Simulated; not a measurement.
# Two ways to exchange couplings in EuO

EuO, cubic, space group Fm3̄m (No. 225); a = 5.144 Å. Both sets of couplings belong to the same ferromagnetic state, calculated with the PBEsol+U functional (a plane-wave cutoff of 420 eV and 10 × 10 × 10 k-points), with U = 6 eV on Eu f. One comes from small turns of the moments, whose directions were held while everything else could respond; the other from the magnetic force theorem: the moments turn rigidly by small angles and nothing else responds. Energies follow E = −Σ J(ij) e(i)·e(j) with each pair counted twice, so J > 0 favours parallel moments.

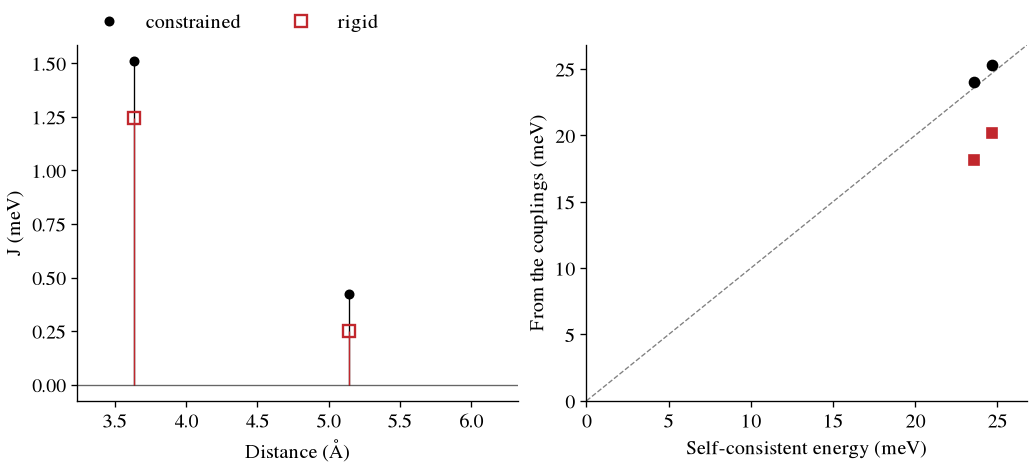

At 3.64 Å, where coupling is strongest, J is 1.51 meV with constrained and 1.25 meV with rigid moments. The second plot sets the energies of two other collinear orders, as the couplings predict them, against self-consistent runs (all per magnetic atom and from this state). The constrained set is off by 0.63 meV at most, the rigid one by 5.44 meV, and the constrained set is closer for every order. Rigid moments are the cheaper approximation; they can miss the size of a coupling and at times its sign. The measured Curie temperature is about 69 K (arXiv:1611.07465).

Measured cost of the runs behind these results (PBEsol+U, spin-polarised, EuO, cutoff 420 eV), all on 4 threads of Intel Xeon 6975P-C (Granite Rapids), shared host:

| run | atoms | k-mesh | runs | wall time |
| --- | --- | --- | --- | --- |
| SCF | 4 | 10×5×10 | 1 | 2.8 s |
| SCF | 4 | 10×10×5 | 1 | 2.3 s |
| SCF, exchange couplings and bands, from a saved state | 2 | 10×10×10 | 2 | 2.6 to 23 s each |

Each time is that of one step. Some steps read the files of earlier runs, which need not all be listed here.
